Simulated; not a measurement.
# Bands, cutoff and cost in G0W0 for ZrO2 (P4_2/nmc)

Aim: see how the G0W0 gap of ZrO2 (P4_2/nmc) on PBE moves with empty bands and screening cutoff, and what each rung costs.

Program: an electronic-structure code. Level of theory: G0W0 on PBE, plane waves, PAW. Results are calculated unless marked as measured.

## (1) The structure

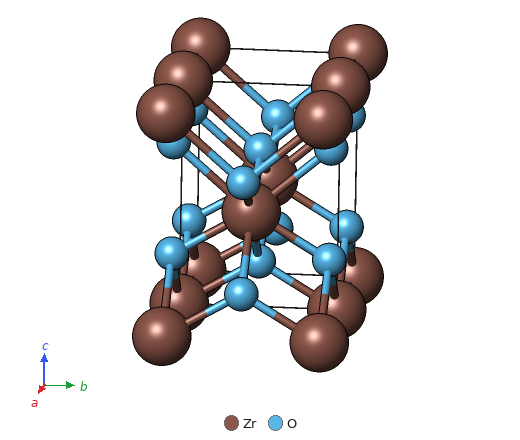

The cell as given, slightly off an axis (zirconium brown, oxygen blue). 2×1×1 cells are drawn. Some periodic images of atoms are drawn too.

Coordinates:

```cif
data_structure
_symmetry_space_group_name_H-M 'P4_2/nmc:1'
_symmetry_Int_Tables_number 137
_cell_length_a 3.5961
_cell_length_b 3.5961
_cell_length_c 5.1770
_cell_angle_alpha 90.000
_cell_angle_beta 90.000
_cell_angle_gamma 90.000
_cell_volume 66.95
loop_
_atom_site_label
_atom_site_type_symbol
_atom_site_symmetry_multiplicity
_atom_site_Wyckoff_symbol
_atom_site_fract_x
_atom_site_fract_y
_atom_site_fract_z
_atom_site_occupancy
Zr1 Zr 2 a 0.00000 0.00000 0.00000 1
O1 O 4 d 0.00000 0.50000 0.20300 1
```

The cell and positions come from the Crystallography Open Database and are kept as given unless a step says otherwise. This is not the form that ZrO2 usually takes at ambient conditions.

## (2) 175 empty bands, screening to 110 eV

Now the one-shot GW correction: screening in the RPA, then the self-energy of the levels asked for. This step takes hard PAW files.

input.yaml reads:

```yaml
crystal:
  lattice:
    - [3.5961, 0.0, 0.0]
    - [0.0, 3.5961, 0.0]
    - [0.0, 0.0, 5.177]
  atoms:
    - { symbol: Zr, position: [0.0, 0.0, 0.0] }
    - { symbol: Zr, position: [0.5, 0.5, 0.5] }
    - { symbol: O, position: [0.0, 0.5, 0.203] }
    - { symbol: O, position: [0.0, 0.5, 0.703] }
    - { symbol: O, position: [0.5, 0.0, 0.297] }
    - { symbol: O, position: [0.5, 0.0, 0.797] }
kpoints:
  mp_grid: { grid: [6, 6, 4] }
hamiltonian:
  xc: pbe
  pseudopotentials: { kind: paw, source: dft }
scf:
  occupations: { method: fixed }
gw:
  n_empty_bands: 175
  ecut_chi: 110.0
  qp_bands: [v2, c2]
  qp_kpoints: band_edges
  screening: { model: contour_deformation }
```

Launch:

```console
$ dft run input.yaml --threads 4 --pin off --max-ram 138240MiB --backend cuda --events-out ev --progress --plain --runs-dir out --devices 1 --max-vram 26GiB
```

Numbers of over 12 decimals in the logs are rounded to 6 here.

Output:

```text
GPUs: using 1 of 1 available (devices: 1).
Engine: dft, x86_64-unknown-linux-gnu
Pseudopotentials: kind: paw
Pseudopotential: Zr, paw, valence charge 12, recommended cutoff 420 eV (normal), Zr.paw
Pseudopotential: O, paw, valence charge 6, recommended cutoff 930 eV (normal), O.paw
Functional definition: PBE
  parameter kappa = 0.804
  parameter beta = 0.066725
  exchange = pbe_x(kappa = kappa, mu = beta*pi^2/3)
  correlation = pbe_c(beta = beta)
device memory: the entry about to start is reckoned to put 2.2 GiB on a device that reports 31.2 GiB free (of which the cap on the GPU budget leaves the run 26.0 GiB)
GPU FFT provider: cuFFT
GPU libraries: cuBLAS 13.8.2, cuFFT 12.4.0, cuSOLVER 12.3.4
Crystal: 6 atoms, lattice volume = 66.949 Å³
Basis set: ecut = 930 eV, 4265 PW (Γ)
Bands: 30, of which v1, the nominal top of the filled ones, is band 24 counted from 1 (23 counted from 0)
Symmetry: 16 space group operations
Space group: P42/nmc (ITA 137), of the structure as read, at distance tolerance 4.1e-5 Å
k-points: 30 of 144
Non-local potential: Zr, projectors of the file, l = 0: 3, l = 1: 3, l = 2: 3, l = 3: 2
Non-local potential: O, projectors of the file, l = 0: 2, l = 1: 2, l = 2: 1
PAW form: soft (Blöchl's): semilocal exchange-correlation on the pseudo side does not see the compensation charge
PAW one-centre angular grid: Zr, 590 points (default); XC on 64 Gauss nodes
PAW one-centre angular grid: O, 110 points (default); XC on 64 Gauss nodes
Initial density: superposition of atomic densities (chi_scale 0.1, normalization cell, long waves kept (reshape's long-wave potential 0.00 eV rms))
Initial wavefunctions: pseudopotential atomic-orbital guess
GPU buffer pool allocated for 96000 grid points (all kernels)
GPU transforms: local potential and band sums: pruned to the plane-wave sphere, on 40×40×54
Functional: x = pbe(κ = 0.804, μ = 0.219515), c = pbe(β = 0.066725)
SCF iter   1: F=—  HF=-10649.488817 eV  |F-HF|=—  |Δ(HF+E_count)|=         —  Δρ=6.13e-2  dr2=2.34e0  ethr=3.10e-3  ⟨swp⟩=4.2  Hψ=3456  notcnv=0  defer=82
preconditioner: auto → Resta (q_TF=auto, 2.581 Å⁻¹)  ε∞=4.2  [insulator: Δε(μ)=4.283 eV  Ē_g=16.951 eV  n_scr=20 (ndim 8)  ℏωp=30.1 eV  f_vac=0.000  ε∞_Penn≈4.2]
SCF iter   2: F=—  HF=-10649.118587 eV  |F-HF|=—  |Δ(HF+E_count)|=   3.70e-1  Δρ=3.50e-2  dr2=5.34e-1  ethr=3.10e-3  ⟨swp⟩=2.0  Hψ=1538  notcnv=0  defer=76
SCF iter   3: F=—  HF=-10649.099051 eV  |F-HF|=—  |Δ(HF+E_count)|=   1.95e-2  Δρ=1.50e-2  dr2=1.75e-1  ethr=1.11e-3  ⟨swp⟩=2.1  Hψ=1332  notcnv=0  defer=66
SCF iter   4: F=—  HF=-10649.096088 eV  |F-HF|=—  |Δ(HF+E_count)|=   2.96e-3  Δρ=3.66e-3  dr2=7.94e-3  ethr=3.65e-4  ⟨swp⟩=2.1  Hψ=1347  notcnv=0  defer=119
SCF iter   5: F=—  HF=-10649.101261 eV  |F-HF|=—  |Δ(HF+E_count)|=   5.17e-3  Δρ=8.81e-4  dr2=5.24e-4  ethr=1.65e-5  ⟨swp⟩=2.1  Hψ=1274  notcnv=0  defer=120
SCF iter   6: F=—  HF=-10649.101791 eV  |F-HF|=—  |Δ(HF+E_count)|=   5.30e-4  Δρ=1.93e-4  dr2=2.04e-5  ethr=1.09e-6  ⟨swp⟩=2.0  Hψ=1308  notcnv=0  defer=120
SCF iter   7: F=—  HF=-10649.101812 eV  |F-HF|=—  |Δ(HF+E_count)|=   2.10e-5  Δρ=3.69e-5  dr2=6.29e-7  ethr=4.26e-8  ⟨swp⟩=2.0  Hψ=1360  notcnv=0  defer=60
SCF iter   8: F=-10649.101812 eV  HF=-10649.101812 eV  |F-HF|=2.15e-8  |Δ(HF+E_count)|=   8.26e-7  Δρ=4.72e-6  dr2=8.39e-9  ethr=2.08e-10  ⟨swp⟩=9.0  Hψ=3446  notcnv=0
SCF 1 converged in 8 iterations: F = -10649.101812 eV  dr2 = 8.39e-9
  greatest PAW one-centre occupation: 0.959 electrons in one spin orbital (limit 2), on the Zr atom at site 1 (counted from 0), in its partial waves of l = 0
device memory: the entry about to start is reckoned to put 2.1 GiB (of the 2.4 GiB reckoned in all, the device holds 0.3 GiB already) on a device that reports 30.8 GiB free (of which the cap on the GPU budget leaves the run 25.7 GiB)
NSCF: frozen V_eff on 30 k-points, pencils in batches of 32, up to order 120
the band table was solved once the SCF had ended and its energy, with any forces and stress, was formed, with the checks that follow a solve (3646 applications of the Hamiltonian). They found nothing against the state; the energy, forces and stress were not computed again (output.eigenvalues in the input reference)
device memory: the entry about to start is reckoned to put 5.9 GiB on a device that reports 31.1 GiB free (of which the cap on the GPU budget leaves the run 26.0 GiB)
NSCF: frozen V_eff on 30 k-points
G₀W₀ screening: q 1/30
[... further progress lines ...]
SCF converged after 8 iterations
Free energy (F): -10649.101812 eV
Harris-Foulkes:  -10649.101812 eV  (|F-HF|=2.15e-8)
Internal energy: -10649.101812 eV  (E = F + TS)
E sigma→0 (E₀):  -10649.101812 eV
Fermi energy:    11.213042 eV
--- Per-component energies (eV) ---
  E_band       = -140.503928
  E_kinetic    = 1692.801631
  E_local      = -3269.211379  (includes V_loc(G=0)·N_el)
  E_nonlocal   = 973.179856
  E_hartree    = 787.262707
  E_xc         = -794.327125
  E_vxc        = -906.530940  (∫ρ·V_xc dr)
  E_paw        = -6391.937088  (= ΣΔE_a)
  E_vpaw       = -205.268076  (= ΣTr[D̂ρ^β])
  E_aug_tail   = -0.000009  (compensation charges beyond the density's cutoff)
  E_ewald      = -3646.870405
  E_smearing   = -0.000000  (= −TS)
  E_closure    = -0.000000  (closes the sum)
  Σ components = -10649.101812   (vs F -10649.101812, Δ=0.00e0)
--- Band table (eV; the first three rows and the last of 30) ---
  k-point 0: bands = [... 20 lower, 10.6840, 11.1094, 11.1094, 11.1114, 15.2399, 15.7640, 16.3501, 16.5007, ... 2 higher]
  k-point 1: bands = [... 20 lower, 10.4123, 10.4123, 11.1534, 11.1534, 15.3979, 15.9930, 16.2830, 16.4211, ... 2 higher]
  k-point 2: bands = [... 20 lower, 10.7283, 10.7283, 11.1967, 11.1967, 15.8114, 15.8114, 16.3824, 16.3824, ... 2 higher]
  k-point 29: bands = [... 20 lower, 9.8420, 9.8420, 11.1903, 11.1903, 16.4009, 16.4009, 16.8064, 16.8064, ... 2 higher]
--- G₀W₀: contour deformation, 6 samples at zero and on the imaginary axis and 1 off it, 144 q-points, 175 empty bands' worth ---
  eigenvalues of the whole cell's RPA ε∞ on this k-mesh (on a slab, of 1 + 4πα/V) = 4.9648, 5.5530, 5.5530; static W/v taken at q = 0 is 0.187023
  bands read: the sum over 199 bands ends inside a degenerate multiplet in 15 slots, whose members it reads at an even weight; the widest, k=2: bands 199 to 200 (counted from 1) at 1/2 each
  gw.qp_kpoints: band_edges: 25 of 30 stored k-points solved, in 1 pass; an edge of the gap read off the rows below is read off those points alone
    valence top: of the k-points left out ik 19 came nearest to being solved in a further pass, in band 23 (counted from 1, as in the quasiparticle table): it holds the edge there only if its correction is more favourable than any solved in that band by at least 0.522 eV; those differ by 0.126 eV
    conduction bottom: of the k-points left out ik 11 came nearest to being solved in a further pass, in band 26 (counted from 1, as in the quasiparticle table): it holds the edge there only if its correction is more favourable than any solved in that band by at least 0.488 eV; those differ by 0.184 eV
    ik  band        ε_KS         Σx   Σc(E_QP)       V_xc       Z   E_QP_lin       E_QP  E_QP is
     0    23     11.1094   -25.7288     4.5783   -20.7107  0.7595    10.6675    10.6697  root
     0    24     11.1114   -26.3263     4.6926   -21.2121  0.7599    10.6877    10.6898  root
     0    25     15.2399   -10.5880    -5.3323   -16.9397  0.8045    16.2703    16.2594  root
     0    26     15.7640   -11.0324    -4.9400   -16.9346  0.7976    16.7361    16.7262  root
     1    23     11.1534   -25.8118     4.5823   -20.7993  0.7594    10.7210    10.7231  root
     1    24     11.1534   -25.8118     4.5823   -20.7993  0.7594    10.7210    10.7231  root
     1    25     15.3979   -10.6125    -5.4193   -17.0705  0.8025    16.4483    16.4365  root
     1    26     15.9930   -11.3517    -5.0357   -17.3966  0.7937    17.0138    17.0022  root
     2    23     11.1967   -25.8896     4.5861   -20.8833  0.7591    10.7745    10.7765  root
     2    24     11.1967   -25.8896     4.5861   -20.8833  0.7591    10.7745    10.7765  root
     2    25     15.8114   -10.7085    -5.6500   -17.4467  0.7964    16.9139    16.8995  root
     2    26     15.8114   -10.7085    -5.6500   -17.4467  0.7964    16.9139    16.8995  root
     3    23     11.0411   -25.7504     4.5282   -20.7875  0.7610    10.6041    10.6063  root
     3    24     11.1675   -26.3772     4.6887   -21.2726  0.7602    10.7496    10.7516  root
     3    25     15.6782   -11.6091    -5.1548   -17.8319  0.7963    16.7587    16.7461  root
     3    26     15.9148   -11.3777    -4.9724   -17.3514  0.7950    16.9273    16.9161  root
     4    23     10.7116   -25.0548     4.4403   -20.1410  0.7593    10.2353    10.2380  root
     4    24     10.9741   -25.7118     4.5891   -20.6769  0.7590    10.5260    10.5284  root
     4    25     15.7137   -11.3222    -5.2982   -17.6936  0.7967    16.8000    16.7869  root
     4    26     16.0427   -11.5629    -5.0416   -17.6366  0.7931    17.0870    17.0747  root
     5    23     10.8097   -25.3496     4.5096   -20.3782  0.7587    10.3453    10.3479  root
     5    24     10.9752   -25.6620     4.5876   -20.6253  0.7586    10.5237    10.5261  root
     5    25     15.7779   -10.7208    -5.5801   -17.3802  0.7978    16.8710    16.8572  root
     5    26     16.0851   -11.3212    -5.5655   -18.0107  0.7910    17.2250    17.2091  root
[...]
28    23     11.0974   -26.0829     4.5148   -21.1666  0.7633    10.6940    10.6958  root
    28    24     11.0974   -26.0829     4.5148   -21.1666  0.7633    10.6940    10.6958  root
    28    25     16.3769   -11.5668    -5.5669   -18.2679  0.7855    17.5284    17.5112  root
    28    26     16.3769   -11.5668    -5.5669   -18.2679  0.7855    17.5284    17.5112  root
    29    23     11.1903   -26.1806     4.5338   -21.2588  0.7629    10.8006    10.8023  root
    29    24     11.1903   -26.1806     4.5338   -21.2588  0.7629    10.8006    10.8023  root
    29    25     16.4009   -11.4214    -5.7124   -18.2799  0.7851    17.5650    17.5470  root
    29    26     16.4009   -11.4214    -5.7124   -18.2799  0.7851    17.5650    17.5470  root
```

The job ended after 40 s (1 × NVIDIA H100 80GB HBM3 (shared by 3 runs) with 4 threads of AMD EPYC 7R13 (Zen 3), shared host; peak memory 1.7 GiB).

In the SCF lines HF is the Harris–Foulkes energy and dr2 the Hartree energy of the density residual, in eV; the loop may stop once dr2 is under the threshold and the program's other checks hold. Hψ counts applications of the Hamiltonian.

This step gave:

| Property | Result |
| --- | --- |
| bands summed | 199 |
| RPA ε∞ on this mesh (eigenvalues) | 4.965, 5.553, 5.553 |
| plane waves in the screening matrix | 173 |
| q-points in the mesh | 144 |
| G0W0 gap on the mesh | 5.457 eV |
| k of the valence top | -0.5, -0.5, -0.5 |
| k of the conduction bottom | 0, 0, 0 |
| starting gap on the mesh | 4.027 eV |
| Z at the valence top | 0.7629 |
| Z at the conduction bottom | 0.8045 |
| least direct G0W0 gap on the computed points | 5.570 eV |

The gap on the mesh goes from 4.03 eV to 5.46 eV, a correction of +1.43 eV, though a band edge has moved to another state.

## (3) 398 empty bands, screening to 190 eV

Bands and screening cutoff are moved together, since each hides the error of the other.

input.yaml, as its differences from that of step 2:

```diff
@@ -20,4 +20,4 @@
 gw:
-  n_empty_bands: 175
-  ecut_chi: 110.0
+  n_empty_bands: 398
+  ecut_chi: 190.0
   qp_bands: [v2, c2]
```

Output:

```text
GPUs: using 1 of 1 available (devices: 1).
[...]
GPU FFT provider: cuFFT
GPU libraries: cuBLAS 13.8.2, cuFFT 12.4.0, cuSOLVER 12.3.4
Crystal: 6 atoms, lattice volume = 66.949 Å³
Basis set: ecut = 930 eV, 4265 PW (Γ)
Bands: 30, of which v1, the nominal top of the filled ones, is band 24 counted from 1 (23 counted from 0)
Symmetry: 16 space group operations
[...]
k-points: 30 of 144
[...]
GPU buffer pool allocated for 96000 grid points (all kernels)
[...]
SCF iter   1: F=—  HF=-10649.488817 eV  |F-HF|=—  |Δ(HF+E_count)|=         —  Δρ=6.13e-2  dr2=2.34e0  ethr=3.10e-3  ⟨swp⟩=4.2  Hψ=3456  notcnv=0  defer=82
[...]
SCF iter   8: F=-10649.101812 eV  HF=-10649.101812 eV  |F-HF|=2.15e-8  |Δ(HF+E_count)|=   8.26e-7  Δρ=4.72e-6  dr2=8.39e-9  ethr=2.08e-10  ⟨swp⟩=9.0  Hψ=3446  notcnv=0
SCF 1 converged in 8 iterations: F = -10649.101812 eV  dr2 = 8.39e-9
[...]
NSCF: frozen V_eff on 30 k-points, pencils in batches of 32, up to order 120
[...]
NSCF: frozen V_eff on 30 k-points
G₀W₀ screening: q 1/30
[... further progress lines ...]
SCF converged after 8 iterations
Free energy (F): -10649.101812 eV
[...]
Internal energy: -10649.101812 eV  (E = F + TS)
E sigma→0 (E₀):  -10649.101812 eV
Fermi energy:    11.213042 eV
[...]
--- Band table (eV; the first three rows and the last of 30) ---
  k-point 0: bands = [... 20 lower, 10.6840, 11.1094, 11.1094, 11.1114, 15.2399, 15.7640, 16.3501, 16.5007, ... 2 higher]
  k-point 1: bands = [... 20 lower, 10.4123, 10.4123, 11.1534, 11.1534, 15.3979, 15.9930, 16.2830, 16.4211, ... 2 higher]
  k-point 2: bands = [... 20 lower, 10.7283, 10.7283, 11.1967, 11.1967, 15.8114, 15.8114, 16.3824, 16.3824, ... 2 higher]
  k-point 29: bands = [... 20 lower, 9.8420, 9.8420, 11.1903, 11.1903, 16.4009, 16.4009, 16.8064, 16.8064, ... 2 higher]
[...]
0    23     11.1094   -25.7288     4.2691   -20.7107  0.7544    10.3537    10.3605  root
     0    24     11.1114   -26.3263     4.3723   -21.2121  0.7552    10.3629    10.3695  root
     0    25     15.2399   -10.5880    -5.5204   -16.9397  0.8031    16.0785    16.0713  root
     0    26     15.7640   -11.0324    -5.1488   -16.9346  0.7957    16.5234    16.5174  root
     1    23     11.1534   -25.8118     4.2710   -20.7993  0.7543    10.4051    10.4118  root
     1    24     11.1534   -25.8118     4.2710   -20.7993  0.7543    10.4051    10.4118  root
     1    25     15.3979   -10.6125    -5.6091   -17.0705  0.8010    16.2546    16.2468  root
     1    26     15.9930   -11.3517    -5.2515   -17.3966  0.7917    16.7934    16.7864  root
[...]
29    23     11.1903   -26.1806     4.2067   -21.2588  0.7582    10.4694    10.4752  root
    29    24     11.1903   -26.1806     4.2067   -21.2588  0.7582    10.4694    10.4752  root
    29    25     16.4009   -11.4214    -5.9296   -18.2799  0.7830    17.3415    17.3299  root
    29    26     16.4009   -11.4214    -5.9296   -18.2799  0.7830    17.3415    17.3299  root
```

Elapsed: 85 s, on 1 × NVIDIA H100 80GB HBM3 (shared by 3 runs) with 4 threads; peak memory 2.7 GiB; 2.7 min of CPU time.

Numbers from this step:

```yaml
bands_summed: 422
rpa_eps_infinity_on_this_mesh_eigenvalues: 4.936, 5.493, 5.493
plane_waves_in_the_screening_matrix: 379
q_points_in_the_mesh: 144
g0w0_gap_on_the_mesh: 5.592 eV
k_of_the_valence_top: 0.1667, 0.1667, 0
k_of_the_conduction_bottom: 0, 0, 0
starting_gap_on_the_mesh: 4.027 eV
z_at_the_valence_top: 0.7555
z_at_the_conduction_bottom: 0.8031
least_direct_g0w0_gap_on_the_computed_points: 5.702 eV
```

Against the run with 6×6×4 mesh, 175 empty bands, screening to 110 eV, hard PAW files, the gap moves by +0.14 eV.

## (4) 674 empty bands, screening to 270 eV

input.yaml, as its differences from that of step 3:

```diff
@@ -20,4 +20,4 @@
 gw:
-  n_empty_bands: 398
-  ecut_chi: 190.0
+  n_empty_bands: 674
+  ecut_chi: 270.0
   qp_bands: [v2, c2]
```

Output:

```text
GPUs: using 1 of 1 available (devices: 1).
[...]
GPU FFT provider: cuFFT
GPU libraries: cuBLAS 13.8.2, cuFFT 12.4.0, cuSOLVER 12.3.4
Crystal: 6 atoms, lattice volume = 66.949 Å³
Basis set: ecut = 930 eV, 4265 PW (Γ)
Bands: 30, of which v1, the nominal top of the filled ones, is band 24 counted from 1 (23 counted from 0)
Symmetry: 16 space group operations
[...]
k-points: 30 of 144
[...]
1    26     15.9930   -11.3517    -5.3643   -17.3966  0.7908    16.6787    16.6737  root
[...]
29    23     11.1903   -26.1806     4.0225   -21.2588  0.7562    10.2816    10.2910  root
    29    24     11.1903   -26.1806     4.0225   -21.2588  0.7562    10.2816    10.2910  root
    29    25     16.4009   -11.4214    -6.0378   -18.2799  0.7822    17.2306    17.2216  root
    29    26     16.4009   -11.4214    -6.0378   -18.2799  0.7822    17.2306    17.2216  root
[key lines of the parts left out:]
SCF converged after 8 iterations
Free energy (F): -10649.101812 eV
Fermi energy:    11.213042 eV
```

Run time: 2.5 min. Hardware: 1 × NVIDIA H100 80GB HBM3 (shared by 3 runs) with 4 threads; peak memory 4.5 GiB; 5.1 min of CPU time.

This step gave:

```yaml
bands_summed: 698
rpa_eps_infinity_on_this_mesh_eigenvalues: 4.925, 5.486, 5.486
plane_waves_in_the_screening_matrix: 673
g0w0_gap_on_the_mesh: 5.683 eV
k_of_the_valence_top: 0.1667, 0.1667, 0
k_of_the_conduction_bottom: 0, 0, 0
starting_gap_on_the_mesh: 4.027 eV
least_direct_g0w0_gap_on_the_computed_points: 5.791 eV
```

Against the run with 6×6×4 mesh, 398 empty bands, screening to 190 eV, hard PAW files, the gap moves by +0.09 eV.

[end of part 1 of 2]

[Paths, hosts, dates, memory and timing lines, banners, echoed tables and standing remarks are left out of the program output.]

[Logs are printed without paths, hosts, clocks, repeated set-up lines and the standing remarks that a program may print on its own settings, such as how far it seeks lower states.]

[Runs of the session that timed out or met a known fault of the program may be left out.]

[Cells called generated may have been cut or substituted from an entry of the Crystallography Open Database or the Materials Project.]

[Hosts, paths, dates, database ids (printed as entryN), source tags and the programs' standing remarks are cut or masked in the printed files.]
